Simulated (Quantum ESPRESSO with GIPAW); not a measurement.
# Counting the atoms in a cell of NaH

NaH in the cubic space group Fm3̄m, a = 4.712 Å. This is the relaxed structure, by PBE with D3(BJ) dispersion in Quantum ESPRESSO with GIPAW.

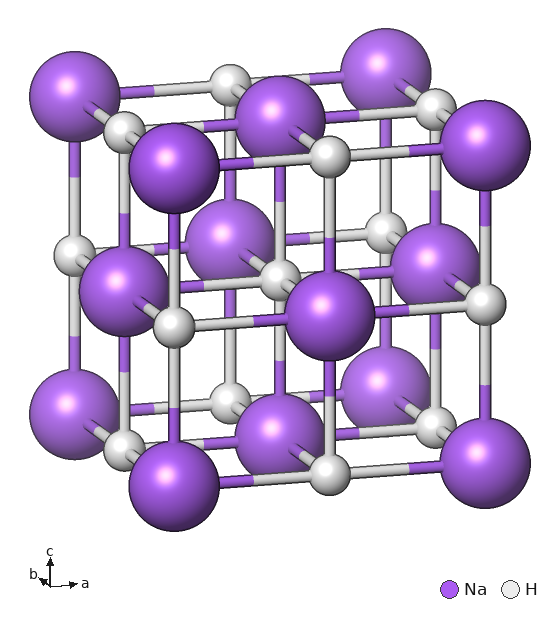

An atom on a face belongs half to this cell, one on an edge a quarter and one at a corner an eighth, since the neighbouring cells share it. That gives:

| element | place | drawn | share of each | atoms |
| --- | --- | --- | --- | --- |
| Na | at a corner | 8 | 1/8 | 1 |
| Na | on a face | 6 | 1/2 | 3 |
| H | on an edge | 12 | 1/4 | 3 |
| H | inside | 1 | 1 | 1 |

So the cell holds 4 Na and 4 H, which is four formula units of NaH.

Its volume is 104.65 Å³ and the atoms in it weigh 95.99 u, so the density is 95.99 × 1.6605 / 104.65 = 1.52 g/cm³.

Cost of the run (Quantum ESPRESSO's pw.x, cell relaxation, PBE-D3(BJ), NaH, 2 atoms, k-mesh 7×7×7, cutoff 75 Ry): 34 s of wall time on 2 MPI ranks of Intel Xeon Platinum 8375C at 2.90GHz (Ice Lake), shared host.

[This study's Quantum ESPRESSO runs used a patched development version (8.0dev).]
